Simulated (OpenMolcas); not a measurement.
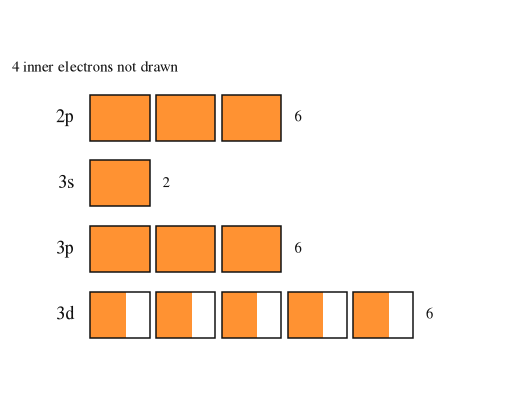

The outer shells of the leading configuration of the lowest level: a box for each of the 2l + 1 orbitals, shaded by the share of the shell that is filled, with the electron count at the right.

**Multiconfigurational calculation for Ni⁴⁺ (part 1 of 2)**

System: Ni⁴⁺, among 2 point charges of −3 e at 1.84 Å, linear (D∞h), whose field is part of the energies.
Method: state-averaged CASSCF, active space 6 electrons in the shell 3d, basis ANO-RCC-VDZP, DKH2 scalar Hamiltonian, spin-orbit coupling by RASSI with atomic mean-field integrals (OpenMolcas).

The input:
```
&GATEWAY
Coord
1

Ni 0.0 0.0 0.0
Basis=ANO-RCC-VDZP
Group=XYZ
NoMove
AngMom=0.0 0.0 0.0
AMFI
XField
1 Angstrom 0
0.000000 0.000000 1.840000 -3.000000
&SEWARD
&RASSCF
FileOrb=start.orb
Symmetry=1
Spin=5
nActEl=6 0 0
Inactive=3 6
Ras2=5 0
CIRoot=5 5 1
SDav=5
CIMx=300
Iter=120 100
PrWF=0.3
OrbListing=Nothing
MaxOrb=0
>>> COPY $Project.JobIph JOB001
&RASSCF
FileOrb=start.orb
Symmetry=1
Spin=3
nActEl=6 0 0
Inactive=3 6
Ras2=5 0
CIRoot=45 45 1
SDav=45
CIMx=300
Iter=120 100
PrWF=0.3
OrbListing=Nothing
MaxOrb=0
>>> COPY $Project.JobIph JOB002
&RASSCF
FileOrb=start.orb
Symmetry=1
Spin=1
nActEl=6 0 0
Inactive=3 6
Ras2=5 0
CIRoot=50 50 1
SDav=50
CIMx=300
Iter=120 100
PrWF=0.3
OrbListing=Nothing
MaxOrb=0
>>> COPY $Project.JobIph JOB003
&RASSI
NrOfJobIphs=3 5 45 50
1 2 3 4 5
1 2 3 4 5 6 7 8 9 10 11 12 13 14 15 16 17 18 19 20 21 22 23 24 25 26 27
28 29 30 31 32 33 34 35 36 37 38 39 40 41 42 43 44 45
1 2 3 4 5 6 7 8 9 10 11 12 13 14 15 16 17 18 19 20 21 22 23 24 25 26 27
28 29 30 31 32 33 34 35 36 37 38 39 40 41 42 43 44 45 46 47 48 49 50
IphNames
JOB001
JOB002
JOB003
EJob
SpinOrbit
DIPRint=1.0
SOCoupling=1000.0
Subsets=2
Property=9
'ANGMOM' 1 'ANGMOM' 2 'ANGMOM' 3 'MLTPL  1' 1 'MLTPL  1' 2 'MLTPL  1' 3
'AMFI' 1 'AMFI' 2 'AMFI' 3
SOProperty=3
'ANGMOM' 1 'ANGMOM' 2 'ANGMOM' 3
```

The file start.orb holds starting orbitals from an earlier step. A driver script formed the levels outside the program, from RASSI's spin-orbit matrix and the active-space energies, averaged over the components of each term or state.

Hardware: 1 thread of Intel Xeon @ 2.90GHz (Ice Lake), 64 GiB of memory available, shared host.

Run as:
```bash
OMP_NUM_THREADS=1 MOLCAS_MEM=1689 MOLCAS_PROJECT=a pymolcas a.inp > a.log  # once for each step of the input, in one work folder
```

The program's output (extracts):
```
--- SEWARD ---
Basis set label: NI.ANO-RCC...5S4P2D1F.

      Electronic valence basis set:
      ------------------
      Associated Effective Charge  28.000000 au
      Associated Actual Charge     28.000000 au
      Nuclear Model: Point charge

      Shell  nPrim  nBasis  Cartesian Spherical Contaminant
         s      21       5        X
         p      15       4        X
         d      10       2                 X
         f       6       1                 X
                  Relativistic Douglas-Kroll-Hess integrals:
                    - DKH order of Hamiltonian: 2
                    - DKH order of Properties : 0
                  Atomic mean-field integrals
--- RASSCF ---
Wave function specifications:
      -----------------------------

      Number of closed shell electrons          18
      Number of electrons in active shells       6
      Max number of holes in RAS1 space          0
      Max nr of electrons in RAS3 space          0
      Number of inactive orbitals                9
      Number of active orbitals                  5
      Number of secondary orbitals              20
      Spin quantum number                      2.0
      State symmetry                             1
Orbital specifications:
      -----------------------

      Symmetry species                           1   2
                                                ag  au
      Frozen orbitals                            0   0
      Inactive orbitals                          3   6
      Active orbitals                            5   0
      RAS1 orbitals                              0   0
      RAS2 orbitals                              5   0
      RAS3 orbitals                              0   0
      Secondary orbitals                         7  13
      Deleted orbitals                           0   0
      Number of basis functions                 15  19
      Number of CSFs                             5
      Number of root(s) required                 5
      Iter CI   SX   CI       RASSCF       Energy    max ROT     max BLB   max BLB  Level Ln srch  Step   QN
          iter iter root      energy       change     param      element    value   shift minimum  type update
 Nr of preliminary CI iterations:   1
      Total energies have been shifted. Add                -1000.00 au
        1   1    7    0  -521.01364118    0.00E+00  -2.20E-01*   6  13 1  9.64E-01*  0.00   0.00    SX    NO
        2   1    7    0  -521.86745777   -8.54E-01* -4.46E-02    5  11 2  4.13E-01*  0.00   0.00    SX    NO
        3   1    6    0  -521.90445392   -3.70E-02* -3.47E-02    6  12 2 -1.08E-01*  0.00   0.00    SX    NO
        4   1    6    0  -521.91226034   -7.81E-03*  1.96E-02    5  11 2  7.88E-02*  0.00   0.00    SX    NO
        5   1    6    0  -521.91472987   -2.47E-03* -7.26E-03    6  12 2 -4.51E-02*  0.00   0.62    QN   YES
        6   1    5    0  -521.91621997   -1.49E-03* -3.64E-04    6  12 2 -1.51E-03*  0.00   1.04    QN   YES
        7   1    4    0  -521.91622275   -2.78E-06*  5.33E-06    5  11 2  6.79E-05   0.00   1.00    QN   YES
        8   1    3    0  -521.91622275   -1.66E-09   6.95E-07    4  10 2  8.26E-06   0.00   1.14    QN   YES
      Convergence after  8 iterations
        9   1    3    0  -521.91622275   -2.80E-11   6.95E-07    6  10 1  3.00E-07   0.00   1.14    QN   YES
      Natural orbitals and occupation numbers for root  1
      sym 1:   1.000000   1.000000   1.000000   1.000000   2.000000
      Natural orbitals and occupation numbers for root  2
      sym 1:   2.000000   1.000000   1.000000   1.000000   1.000000
      Natural orbitals and occupation numbers for root  3
      sym 1:   1.000000   2.000000   1.000000   1.000000   1.000000
::    RASSCF root number  1 Total energy:  -1521.95306688
::    RASSCF root number  2 Total energy:  -1521.95306688
::    RASSCF root number  3 Total energy:  -1521.89999907
::    RASSCF root number  4 Total energy:  -1521.89999907
::    RASSCF root number  5 Total energy:  -1521.87498186
--- RASSCF ---
Wave function specifications:
      -----------------------------

      Number of closed shell electrons          18
      Number of electrons in active shells       6
      Max number of holes in RAS1 space          0
      Max nr of electrons in RAS3 space          0
      Number of inactive orbitals                9
      Number of active orbitals                  5
      Number of secondary orbitals              20
      Spin quantum number                      1.0
      State symmetry                             1
Orbital specifications:
      -----------------------

      Symmetry species                           1   2
                                                ag  au
      Frozen orbitals                            0   0
      Inactive orbitals                          3   6
      Active orbitals                            5   0
      RAS1 orbitals                              0   0
      RAS2 orbitals                              5   0
      RAS3 orbitals                              0   0
      Secondary orbitals                         7  13
      Deleted orbitals                           0   0
      Number of basis functions                 15  19
      Number of CSFs                            45
      Number of root(s) required                45
      Iter CI   SX   CI       RASSCF       Energy    max ROT     max BLB   max BLB  Level Ln srch  Step   QN
          iter iter root      energy       change     param      element    value   shift minimum  type update
 Nr of preliminary CI iterations:   1
      Total energies have been shifted. Add                -1000.00 au
        1   1    6    0  -521.71329714    0.00E+00   8.85E-03    6  13 1 -2.41E-02*  0.00   0.00    SX    NO
        2   1    6    0  -521.71393875   -6.42E-04* -3.43E-03    6  12 2 -1.95E-02*  0.00   0.00    SX    NO
        3   1    6    0  -521.71406238   -1.24E-04* -2.34E-03    6  12 2  9.54E-03*  0.00   0.00    SX    NO
        4   1    6    0  -521.71410627   -4.39E-05* -1.40E-03    6  12 2 -6.14E-03*  0.00   0.00    SX    NO
        5   1    6    0  -521.71412276   -1.65E-05* -5.33E-04    6  12 2  3.72E-03*  0.00   0.62    QN   YES
        6   1    4    0  -521.71413260   -9.84E-06*  1.18E-06    6  12 2  5.97E-06   0.00   1.00    QN   YES
        7   1    2    0  -521.71413260   -3.91E-11  -3.19E-08    4  11 2 -2.08E-07   0.00   1.01    QN   YES
      Convergence after  7 iterations
        8   1    2    0  -521.71413260   -2.27E-13  -3.19E-08    5  10 2 -2.86E-08   0.00   1.01    QN   YES
      Natural orbitals and occupation numbers for root  1
      sym 1:   1.469737   1.325813   0.408900   1.325813   1.469737
      Natural orbitals and occupation numbers for root  2
      sym 1:   1.469737   1.325813   0.408900   1.325813   1.469737
      Natural orbitals and occupation numbers for root  3
      sym 1:   1.494641   1.159772   0.691174   1.159772   1.494641
::    RASSCF root number  1 Total energy:  -1521.81343746
::    RASSCF root number  2 Total energy:  -1521.81343746
::    RASSCF root number  3 Total energy:  -1521.81016084
::    RASSCF root number  4 Total energy:  -1521.80784641
::    RASSCF root number  5 Total energy:  -1521.80784641
::    RASSCF root number  6 Total energy:  -1521.80721171
::    RASSCF root number  7 Total energy:  -1521.80721171
::    RASSCF root number  8 Total energy:  -1521.80268232
::    RASSCF root number  9 Total energy:  -1521.80268232
::    RASSCF root number 10 Total energy:  -1521.79081605
::    RASSCF root number 11 Total energy:  -1521.79081605
::    RASSCF root number 12 Total energy:  -1521.78850720
::    RASSCF root number 13 Total energy:  -1521.78010720
::    RASSCF root number 14 Total energy:  -1521.78010720
::    RASSCF root number 15 Total energy:  -1521.77114992
::    RASSCF root number 16 Total energy:  -1521.77114992
::    RASSCF root number 17 Total energy:  -1521.77006332
::    RASSCF root number 18 Total energy:  -1521.77006332
::    RASSCF root number 19 Total energy:  -1521.76536892
::    RASSCF root number 20 Total energy:  -1521.76218899
::    RASSCF root number 21 Total energy:  -1521.76218899
::    RASSCF root number 22 Total energy:  -1521.75437479
::    RASSCF root number 23 Total energy:  -1521.74972729
::    RASSCF root number 24 Total energy:  -1521.74972729
::    RASSCF root number 25 Total energy:  -1521.74963509
::    RASSCF root number 26 Total energy:  -1521.74963509
::    RASSCF root number 27 Total energy:  -1521.73761618
::    RASSCF root number 28 Total energy:  -1521.73761618
::    RASSCF root number 29 Total energy:  -1521.72673065
::    RASSCF root number 30 Total energy:  -1521.72673065
--- RASSCF ---
Wave function specifications:
      -----------------------------

      Number of closed shell electrons          18
      Number of electrons in active shells       6
      Max number of holes in RAS1 space          0
      Max nr of electrons in RAS3 space          0
      Number of inactive orbitals                9
      Number of active orbitals                  5
      Number of secondary orbitals              20
      Spin quantum number                      0.0
      State symmetry                             1
Orbital specifications:
      -----------------------

      Symmetry species                           1   2
                                                ag  au
      Frozen orbitals                            0   0
      Inactive orbitals                          3   6
      Active orbitals                            5   0
      RAS1 orbitals                              0   0
      RAS2 orbitals                              5   0
      RAS3 orbitals                              0   0
      Secondary orbitals                         7  13
      Deleted orbitals                           0   0
      Number of basis functions                 15  19
      Number of CSFs                            50
      Number of root(s) required                50
      Iter CI   SX   CI       RASSCF       Energy    max ROT     max BLB   max BLB  Level Ln srch  Step   QN
          iter iter root      energy       change     param      element    value   shift minimum  type update
 Nr of preliminary CI iterations:   1
      Total energies have been shifted. Add                -1000.00 au
        1   1    6    0  -521.61350574    0.00E+00  -4.23E-03    8  15 1 -1.06E-02*  0.00   0.00    SX    NO
        2   1    6    0  -521.61366648   -1.61E-04*  1.91E-03    6  12 2 -9.80E-03*  0.00   0.00    SX    NO
        3   1    6    0  -521.61369740   -3.09E-05*  1.26E-03    6  12 2  4.79E-03*  0.00   0.00    SX    NO
        4   1    6    0  -521.61370848   -1.11E-05* -7.62E-04    6  12 2 -3.10E-03*  0.00   0.00    SX    NO
        5   1    5    0  -521.61371266   -4.17E-06* -2.90E-04    6  12 2  1.88E-03*  0.00   0.62    QN   YES
        6   1    3    0  -521.61371517   -2.51E-06* -3.98E-07    8  15 1 -1.45E-06   0.00   1.00    QN   YES
        7   1    2    0  -521.61371517   -2.96E-12  -2.68E-08    6  12 2 -1.77E-07   0.00   1.11    QN   YES
      Convergence after  7 iterations
        8   1    2    0  -521.61371517    1.36E-12  -2.68E-08    6  12 2 -2.06E-08   0.00   1.11    QN   YES
      Natural orbitals and occupation numbers for root  1
      sym 1:   1.583542   0.921259   0.955828   0.955828   1.583542
      Natural orbitals and occupation numbers for root  2
      sym 1:   0.907927   1.639580   0.821046   1.064707   1.566740
      Natural orbitals and occupation numbers for root  3
      sym 1:   1.639580   0.907927   1.064707   0.821046   1.566740
::    RASSCF root number  1 Total energy:  -1521.75389357
::    RASSCF root number  2 Total energy:  -1521.75176576
::    RASSCF root number  3 Total energy:  -1521.75176576
::    RASSCF root number  4 Total energy:  -1521.74648826
::    RASSCF root number  5 Total energy:  -1521.74648826
::    RASSCF root number  6 Total energy:  -1521.73732265
::    RASSCF root number  7 Total energy:  -1521.73732265
::    RASSCF root number  8 Total energy:  -1521.73264069
::    RASSCF root number  9 Total energy:  -1521.73264069
::    RASSCF root number 10 Total energy:  -1521.72035028
::    RASSCF root number 11 Total energy:  -1521.72035028
::    RASSCF root number 12 Total energy:  -1521.71873917
::    RASSCF root number 13 Total energy:  -1521.71803547
::    RASSCF root number 14 Total energy:  -1521.71803547
::    RASSCF root number 15 Total energy:  -1521.71338316
::    RASSCF root number 16 Total energy:  -1521.71338316
::    RASSCF root number 17 Total energy:  -1521.70991464
::    RASSCF root number 18 Total energy:  -1521.70991464
::    RASSCF root number 19 Total energy:  -1521.70285037
::    RASSCF root number 20 Total energy:  -1521.70285037
::    RASSCF root number 21 Total energy:  -1521.69724374
::    RASSCF root number 22 Total energy:  -1521.67837560
::    RASSCF root number 23 Total energy:  -1521.67837560
::    RASSCF root number 24 Total energy:  -1521.66805527
::    RASSCF root number 25 Total energy:  -1521.66805527
::    RASSCF root number 26 Total energy:  -1521.66128666
::    RASSCF root number 27 Total energy:  -1521.66128666
::    RASSCF root number 28 Total energy:  -1521.65315574
::    RASSCF root number 29 Total energy:  -1521.63798921
::    RASSCF root number 30 Total energy:  -1521.63307293
```

(Continued in part 2.) Outcome of the run: converged.

Time and hardware: the OpenMolcas run behind this took 26 s on one thread of Intel Xeon Platinum 8375C (Ice Lake). The machine was shared, so the time is rough.
